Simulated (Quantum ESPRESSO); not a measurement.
# Collinear magnetic orders of NiSn with Quantum ESPRESSO

Does NiSn prefer parallel or opposed moments, or none?

Program: Quantum ESPRESSO 7.5. Level of theory: PBEsol; plane waves with GBRV 1.5 PBEsol potentials, no spin-orbit coupling. Results are calculated unless marked as measured.

## (1) Set-up

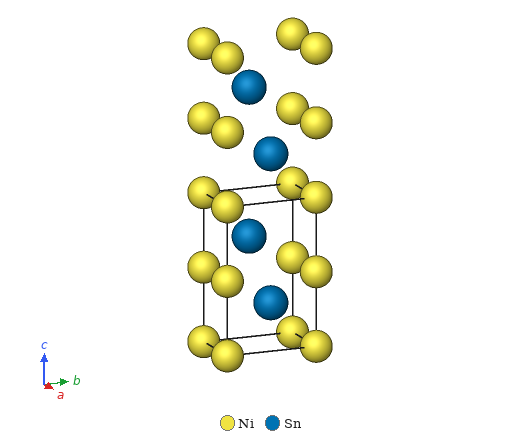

Start, viewed slightly off an axis; nickel yellow, tin blue. 1×1×2 cells are drawn. Some periodic images of atoms are drawn too.

The cell comes from the Crystallography Open Database.

## (2) Run 1, typed as ferro ++

The signs are those of the starting moments on the seeded atoms, the atoms that are given a moment.

pw.in

```
&CONTROL
  calculation = 'scf'
  prefix = 'pwscf'
  outdir = './tmp'
  pseudo_dir = './pseudo'
  disk_io = 'nowf'
/
&SYSTEM
  ibrav = 0
  nat = 4
  ntyp = 2
  ecutwfc = 40
  ecutrho = 240
  nbnd = 59
  occupations = 'smearing'
  smearing = 'fd'
  degauss = 0.00367493
  nspin = 2
  starting_magnetization(1) = 0.0556
  starting_magnetization(2) = 0
/
&ELECTRONS
  conv_thr = 8d-09
  electron_maxstep = 150
  mixing_beta = 0.3
/
ATOMIC_SPECIES
Ni     58.6934 ni_pbesol_v1.4.uspp.F.UPF
Sn    118.7100 sn_pbesol_v1.4.uspp.F.UPF
CELL_PARAMETERS bohr
   7.6496113525    0.0000000000    0.0000000000
  -3.8248056762    6.6247577603    0.0000000000
   0.0000000000    0.0000000000    9.6810669365
ATOMIC_POSITIONS crystal
Ni      0.0000000000    0.0000000000    0.0000000000
Ni      0.0000000000    0.0000000000    0.5000000000
Sn      0.3333333333    0.6666666667    0.2500000000
Sn      0.6666666667    0.3333333333    0.7500000000
K_POINTS automatic
8 8 8 0 0 0
```

Command:

```console
OMP_NUM_THREADS=1 mpirun -n 4 pw.x -nk 4 -in pw.in > pw.out
```

The log of the run:

```text
Program PWSCF v.7.5 starts

     Message from routine setup:
     using ibrav=0 with symmetry is DISCOURAGED, use correct ibrav instead

     K-points division:     npool     =       4
     Subspace diagonalization in iterative solution of the eigenvalue problem:

     G-vector sticks info
     --------------------
     sticks:   dense  smooth     PW     G-vecs:    dense   smooth      PW
     Sum         955     649    199                30797    16755    2763

     Using Slab Decomposition

     bravais-lattice index     =            0
     lattice parameter (alat)  =       7.6496  a.u.
     unit-cell volume          =     490.6057 (a.u.)^3
     number of atoms/cell      =            4
     number of atomic types    =            2
     number of electrons       =        64.00
     number of Kohn-Sham states=           59
     kinetic-energy cutoff     =      40.0000  Ry
     charge density cutoff     =     240.0000  Ry
     scf convergence threshold =      8.0E-09
     mixing beta               =       0.3000
     number of iterations used =            8  plain     mixing
     Exchange-correlation= SLA  PW   PSX  PSC
                           (   1   4  10   8   0   0   0)

     celldm(1)=   7.649611  celldm(2)=   0.000000  celldm(3)=   0.000000
     celldm(4)=   0.000000  celldm(5)=   0.000000  celldm(6)=   0.000000

     crystal axes: (cart. coord. in units of alat)
               a(1) = (   1.000000   0.000000   0.000000 )
               a(2) = (  -0.500000   0.866025   0.000000 )
               a(3) = (   0.000000   0.000000   1.265563 )

     reciprocal axes: (cart. coord. in units 2 pi/alat)
               b(1) = (  1.000000  0.577350 -0.000000 )
               b(2) = (  0.000000  1.154701  0.000000 )
               b(3) = (  0.000000 -0.000000  0.790162 )

     PseudoPot. # 1 for Ni read from file:
     ni_pbesol_v1.4.uspp.F.UPF
     Pseudo is Ultrasoft + core correction, Zval = 18.0
     Generated by new atomic code, or converted to UPF format
     Using radial grid of  865 points,  6 beta functions with:
                l(1) =   0
                l(2) =   0
                l(3) =   1
                l(4) =   1
                l(5) =   2
                l(6) =   2
     Q(r) pseudized with 10 coefficients,  rinner =    0.980   0.980   0.980
                                                       0.980   0.980

     PseudoPot. # 2 for Sn read from file:
     sn_pbesol_v1.4.uspp.F.UPF
     Pseudo is Ultrasoft + core correction, Zval = 14.0
     Generated by new atomic code, or converted to UPF format
     Using radial grid of  891 points,  6 beta functions with:
                l(1) =   0
                l(2) =   0
                l(3) =   1
                l(4) =   1
                l(5) =   2
                l(6) =   2
     Q(r) pseudized with  8 coefficients,  rinner =    1.350   1.350   1.350
                                                       1.350   1.350

     atomic species   valence    mass     pseudopotential
     Ni               18.00    58.69340     Ni( 1.00)
     Sn               14.00   118.71000     Sn( 1.00)

     Starting magnetic structure
     atomic species   magnetization
     Ni              0.056
     Sn              0.000

     24 Sym. Ops., with inversion, found (12 have fractional translation)

   Cartesian axes

     site n.     atom                  positions (alat units)
         1        Ni     tau(   1) = (   0.0000000   0.0000000   0.0000000  )
         2        Ni     tau(   2) = (   0.0000000   0.0000000   0.6327816  )
         3        Sn     tau(   3) = (  -0.0000000   0.5773503   0.3163908  )
         4        Sn     tau(   4) = (   0.5000000   0.2886751   0.9491724  )

     number of k points=    50  Fermi-Dirac smearing, width (Ry)=  0.0037
                       cart. coord. in units 2pi/alat
        k(    1) = (   0.0000000   0.0000000   0.0000000), wk =   0.0019531
        k(    2) = (   0.0000000   0.0000000   0.0987703), wk =   0.0039062
        k(    3) = (   0.0000000   0.0000000   0.1975405), wk =   0.0039062
        k(    4) = (   0.0000000   0.0000000   0.2963108), wk =   0.0039062
        k(    5) = (   0.0000000   0.0000000  -0.3950810), wk =   0.0019531
        [... 45 further k-points ...]

     Dense  grid:    30797 G-vectors     FFT dimensions: (  40,  40,  48)

     Smooth grid:    16755 G-vectors     FFT dimensions: (  32,  32,  40)

     Check: negative core charge=   -0.000005
     Generating pointlists ...
     new r_m :   0.2610 (alat units)  1.9967 (a.u.) for type    1
     new r_m :   0.2716 (alat units)  2.0774 (a.u.) for type    2

     Initial potential from superposition of free atoms

     starting charge      57.9999, renormalised to      64.0000
     Starting wfcs are   44 randomized atomic wfcs +   15 random wfcs

     Self-consistent Calculation

     iteration #  1     ecut=    40.00 Ry     beta= 0.30
     Davidson diagonalization with overlap
     ethr =  1.00E-02,  avg # of iterations =  7.7

     total energy              =    -973.66684207 Ry
     estimated scf accuracy    <     104.12803326 Ry

     total magnetization       =     0.19 Bohr mag/cell
     absolute magnetization    =     0.26 Bohr mag/cell

     iteration #  2     ecut=    40.00 Ry     beta= 0.30
     Davidson diagonalization with overlap
     ethr =  1.00E-02,  avg # of iterations =  3.0

     total energy              =   -1003.66481719 Ry
     estimated scf accuracy    <      32.74423730 Ry

     total magnetization       =     0.11 Bohr mag/cell
     absolute magnetization    =     0.12 Bohr mag/cell

     iteration #  3     ecut=    40.00 Ry     beta= 0.30
     Davidson diagonalization with overlap
     ethr =  1.00E-02,  avg # of iterations =  2.0

     total energy              =   -1002.42090962 Ry
     estimated scf accuracy    <       6.73308301 Ry

     total magnetization       =     0.06 Bohr mag/cell
     absolute magnetization    =     0.13 Bohr mag/cell

     [... further iterations left out ...]

     iteration # 14     ecut=    40.00 Ry     beta= 0.30
     Davidson diagonalization with overlap
     ethr =  1.68E-06,  avg # of iterations =  1.1

     total energy              =   -1004.06232774 Ry
     estimated scf accuracy    <       0.00000640 Ry

     total magnetization       =     0.00 Bohr mag/cell
     absolute magnetization    =     0.00 Bohr mag/cell

     iteration # 15     ecut=    40.00 Ry     beta= 0.30
     Davidson diagonalization with overlap
     ethr =  9.99E-09,  avg # of iterations =  2.1

     total energy              =   -1004.06232908 Ry
     estimated scf accuracy    <       0.00000033 Ry

     total magnetization       =    -0.00 Bohr mag/cell
     absolute magnetization    =     0.00 Bohr mag/cell

     iteration # 16     ecut=    40.00 Ry     beta= 0.30
     Davidson diagonalization with overlap
     ethr =  5.23E-10,  avg # of iterations =  2.4

     total energy              =   -1004.06232914 Ry
     estimated scf accuracy    <       0.00000002 Ry

     total magnetization       =    -0.00 Bohr mag/cell
     absolute magnetization    =     0.00 Bohr mag/cell

     iteration # 17     ecut=    40.00 Ry     beta= 0.30
     Davidson diagonalization with overlap
     ethr =  2.65E-11,  avg # of iterations =  3.3

     Magnetic moment per site  (integrated on atomic sphere of radius R)
     atom   1 (R=0.261)  charge= 16.8477  magn= -0.0000
     atom   2 (R=0.261)  charge= 16.8477  magn= -0.0000
     atom   3 (R=0.272)  charge= 11.3491  magn= -0.0000
     atom   4 (R=0.272)  charge= 11.3491  magn= -0.0000

     End of self-consistent calculation

     Number of k-points >= 100: set verbosity='high' to print the bands.

     the Fermi energy is    13.0771 ev

!    total energy              =   -1004.06232916 Ry
     estimated scf accuracy    <          5.7E-09 Ry
     smearing contrib. (-TS)   =      -0.00108604 Ry
     internal energy E=F+TS    =   -1004.06124311 Ry

     The total energy is F=E-TS. E is the sum of the following terms:
     one-electron contribution =    -617.95708847 Ry
     hartree contribution      =     349.13007908 Ry
     xc contribution           =    -155.61953678 Ry
     ewald contribution        =    -579.61469695 Ry

     total magnetization       =    -0.00 Bohr mag/cell
     absolute magnetization    =     0.00 Bohr mag/cell

     convergence has been achieved in  17 iterations

=------------------------------------------------------------------------------=
   JOB DONE.
=------------------------------------------------------------------------------=
```

Elapsed: 65 s, on 4 MPI ranks of Intel Xeon Platinum 8488C (Sapphire Rapids), shared host; peak memory 0.58 GiB; 4.3 min of CPU time.

The spin moment in the atom's sphere vanishes on all atoms.

Read from the output:

```
smearing term TS       : 0.01478 eV
magnetization          : 0 μB
absolute magnetization : 0 μB
final state            : non-magnetic
```

## (3) Start 2: antiferro q=(0,1/2,0) +−−+

This order needs a doubled cell of 8 atoms. The wavevector q is in fractions of the reciprocal vectors of the crystal's primitive cell, as the cells of these inputs are built from it; moments change sign between cells as cos(2π q·R).

pw.in

```
&CONTROL
  calculation = 'scf'
  prefix = 'pwscf'
  outdir = './tmp'
  pseudo_dir = './pseudo'
  disk_io = 'nowf'
/
&SYSTEM
  ibrav = 0
  nat = 8
  ntyp = 3
  ecutwfc = 40
  ecutrho = 240
  nbnd = 95
  occupations = 'smearing'
  smearing = 'fd'
  degauss = 0.00367493
  nspin = 2
  starting_magnetization(1) = 0.0556
  starting_magnetization(2) = -0.0556
  starting_magnetization(3) = 0
/
&ELECTRONS
  conv_thr = 1.6d-08
  electron_maxstep = 150
  mixing_beta = 0.3
/
ATOMIC_SPECIES
Ni1    58.6934 ni_pbesol_v1.4.uspp.F.UPF
Ni2    58.6934 ni_pbesol_v1.4.uspp.F.UPF
Sn    118.7100 sn_pbesol_v1.4.uspp.F.UPF
CELL_PARAMETERS bohr
   7.6496113525    0.0000000000    0.0000000000
  -7.6496113525   13.2495155206    0.0000000000
   0.0000000000    0.0000000000    9.6810669365
ATOMIC_POSITIONS crystal
Ni1     0.0000000000    0.0000000000    0.0000000000
Ni2     0.0000000000    0.5000000000    0.0000000000
Ni2     0.0000000000    0.0000000000    0.5000000000
Ni1     0.0000000000    0.5000000000    0.5000000000
Sn      0.3333333333    0.3333333334    0.2500000000
Sn      0.3333333333    0.8333333333    0.2500000000
Sn      0.6666666667    0.1666666666    0.7500000000
Sn      0.6666666667    0.6666666666    0.7500000000
K_POINTS automatic
8 4 8 0 0 0
```

The log of the run:

```text
[banner, memory and clock lines left out]
Program PWSCF v.7.5 starts

     Message from routine setup:
     using ibrav=0 with symmetry is DISCOURAGED, use correct ibrav instead

     bravais-lattice index     =            0
     lattice parameter (alat)  =       7.6496  a.u.
     unit-cell volume          =     981.2114 (a.u.)^3
     number of atoms/cell      =            8
     number of atomic types    =            3
     number of electrons       =       128.00
     number of Kohn-Sham states=           95
     kinetic-energy cutoff     =      40.0000  Ry
     charge density cutoff     =     240.0000  Ry
     scf convergence threshold =      1.6E-08
     mixing beta               =       0.3000
     number of iterations used =            8  plain     mixing
     Exchange-correlation= SLA  PW   PSX  PSC
                           (   1   4  10   8   0   0   0)

     celldm(1)=   7.649611  celldm(2)=   0.000000  celldm(3)=   0.000000
     celldm(4)=   0.000000  celldm(5)=   0.000000  celldm(6)=   0.000000

     crystal axes: (cart. coord. in units of alat)
               a(1) = (   1.000000   0.000000   0.000000 )
               a(2) = (  -1.000000   1.732051   0.000000 )
               a(3) = (   0.000000   0.000000   1.265563 )

     reciprocal axes: (cart. coord. in units 2 pi/alat)
               b(1) = (  1.000000  0.577350 -0.000000 )
               b(2) = (  0.000000  0.577350  0.000000 )
               b(3) = (  0.000000 -0.000000  0.790162 )

     PseudoPot. # 1 for Ni read from file:
     ni_pbesol_v1.4.uspp.F.UPF
     Pseudo is Ultrasoft + core correction, Zval = 18.0

     PseudoPot. # 2 for Ni read from file:
     ni_pbesol_v1.4.uspp.F.UPF
     Pseudo is Ultrasoft + core correction, Zval = 18.0

     PseudoPot. # 3 for Sn read from file:
     sn_pbesol_v1.4.uspp.F.UPF
     Pseudo is Ultrasoft + core correction, Zval = 14.0

     atomic species   valence    mass     pseudopotential
     Ni1              18.00    58.69340     Ni( 1.00)
     Ni2              18.00    58.69340     Ni( 1.00)
     Sn               14.00   118.71000     Sn( 1.00)

     Starting magnetic structure
     atomic species   magnetization
     Ni1             0.056
     Ni2            -0.056
     Sn              0.000

      8 Sym. Ops., with inversion, found ( 4 have fractional translation)

   Cartesian axes

     site n.     atom                  positions (alat units)
         1        Ni1    tau(   1) = (   0.0000000   0.0000000   0.0000000  )
         2        Ni2    tau(   2) = (  -0.5000000   0.8660254   0.0000000  )
         3        Ni2    tau(   3) = (   0.0000000   0.0000000   0.6327816  )
         4        Ni1    tau(   4) = (  -0.5000000   0.8660254   0.6327816  )
         5        Sn     tau(   5) = (  -0.0000000   0.5773503   0.3163908  )
         6        Sn     tau(   6) = (  -0.5000000   1.4433757   0.3163908  )
         7        Sn     tau(   7) = (   0.5000000   0.2886751   0.9491724  )
         8        Sn     tau(   8) = (   0.0000000   1.1547005   0.9491724  )

     number of k points=    65  Fermi-Dirac smearing, width (Ry)=  0.0037
                       cart. coord. in units 2pi/alat
        k(    1) = (   0.0000000   0.0000000   0.0000000), wk =   0.0039062
        k(    2) = (   0.0000000   0.0000000   0.0987703), wk =   0.0078125
        k(    3) = (   0.0000000   0.0000000   0.1975405), wk =   0.0078125
        k(    4) = (   0.0000000   0.0000000   0.2963108), wk =   0.0078125
        k(    5) = (   0.0000000   0.0000000  -0.3950810), wk =   0.0039062
        [... 60 further k-points ...]

     Dense  grid:    61595 G-vectors     FFT dimensions: (  40,  80,  48)

     Smooth grid:    33573 G-vectors     FFT dimensions: (  32,  64,  40)

     Check: negative core charge=   -0.000005
     Generating pointlists ...
     new r_m :   0.2610 (alat units)  1.9967 (a.u.) for type    1
     new r_m :   0.2610 (alat units)  1.9967 (a.u.) for type    2
     new r_m :   0.2716 (alat units)  2.0774 (a.u.) for type    3

     Initial potential from superposition of free atoms

     starting charge     115.9998, renormalised to     128.0000
     Starting wfcs are   88 randomized atomic wfcs +    7 random wfcs

     Self-consistent Calculation

     iteration #  1     ecut=    40.00 Ry     beta= 0.30
     Davidson diagonalization with overlap
     ethr =  1.00E-02,  avg # of iterations =  7.8

     total energy              =   -1947.72123963 Ry
     estimated scf accuracy    <     207.38796020 Ry

     total magnetization       =    -0.00 Bohr mag/cell
     absolute magnetization    =     0.59 Bohr mag/cell

     iteration #  2     ecut=    40.00 Ry     beta= 0.30
     Davidson diagonalization with overlap
     ethr =  1.00E-02,  avg # of iterations =  3.0

     total energy              =   -2007.39383593 Ry
     estimated scf accuracy    <      64.84667302 Ry

     total magnetization       =    -0.00 Bohr mag/cell
     absolute magnetization    =     0.20 Bohr mag/cell

     [... further iterations left out ...]

     iteration # 17     ecut=    40.00 Ry     beta= 0.30
     Davidson diagonalization with overlap
     ethr =  4.69E-11,  avg # of iterations =  2.0

     total energy              =   -2008.12465822 Ry
     estimated scf accuracy    <       0.00000003 Ry

     total magnetization       =     0.00 Bohr mag/cell
     absolute magnetization    =     0.00 Bohr mag/cell

     iteration # 18     ecut=    40.00 Ry     beta= 0.30
     Davidson diagonalization with overlap
     ethr =  2.71E-11,  avg # of iterations =  2.0

     Magnetic moment per site  (integrated on atomic sphere of radius R)
     atom   1 (R=0.261)  charge= 16.8477  magn=  0.0001
     atom   2 (R=0.261)  charge= 16.8477  magn= -0.0001
     atom   3 (R=0.261)  charge= 16.8477  magn= -0.0001
     atom   4 (R=0.261)  charge= 16.8477  magn=  0.0001
     atom   5 (R=0.272)  charge= 11.3491  magn= -0.0000
     atom   6 (R=0.272)  charge= 11.3491  magn= -0.0000
     atom   7 (R=0.272)  charge= 11.3491  magn= -0.0000
     atom   8 (R=0.272)  charge= 11.3491  magn= -0.0000

     End of self-consistent calculation

     Number of k-points >= 100: set verbosity='high' to print the bands.

     the Fermi energy is    13.0771 ev

!    total energy              =   -2008.12465827 Ry
     estimated scf accuracy    <          6.6E-09 Ry
     smearing contrib. (-TS)   =      -0.00217206 Ry
     internal energy E=F+TS    =   -2008.12248622 Ry

     The total energy is F=E-TS. E is the sum of the following terms:
     one-electron contribution =   -1235.91570131 Ry
     hartree contribution      =     698.26185091 Ry
     xc contribution           =    -311.23924195 Ry
     ewald contribution        =   -1159.22939386 Ry

     total magnetization       =     0.00 Bohr mag/cell
     absolute magnetization    =     0.00 Bohr mag/cell

     convergence has been achieved in  18 iterations
```

It took 6.1 min on 4 MPI ranks; peak memory 1.4 GiB.

Spin moment in the atom's sphere by atom:

```tsv
atom	spin moment in the atom's sphere (μB)
Ni1	0.0001
Ni2	-0.0001
Ni3	-0.0001
Ni4	0.0001
Sn5	0.0000
Sn6	0.0000
Sn7	0.0000
Sn8	0.0000
```

This step gave:

* smearing term TS: 0.02955 eV
* magnetization: 0 μB
* absolute magnetization: 0 μB
* final state: non-magnetic

(Continued in part 2 of 2.)

[Logs and program files are shortened in this print: banners, set-up blocks, solver, clock and traceback lines can be left out without a mark of their own.]

[Logs are printed without paths, hosts, clocks, repeated set-up lines and the standing remarks that a program may print on its own settings, such as how far it seeks lower states.]

[Hosts, paths, dates, database ids (printed as entryN), source tags and the programs' standing remarks are cut or masked in the printed files.]

[Where a cell is said to come from a database of computed structures, the database is the Materials Project.]
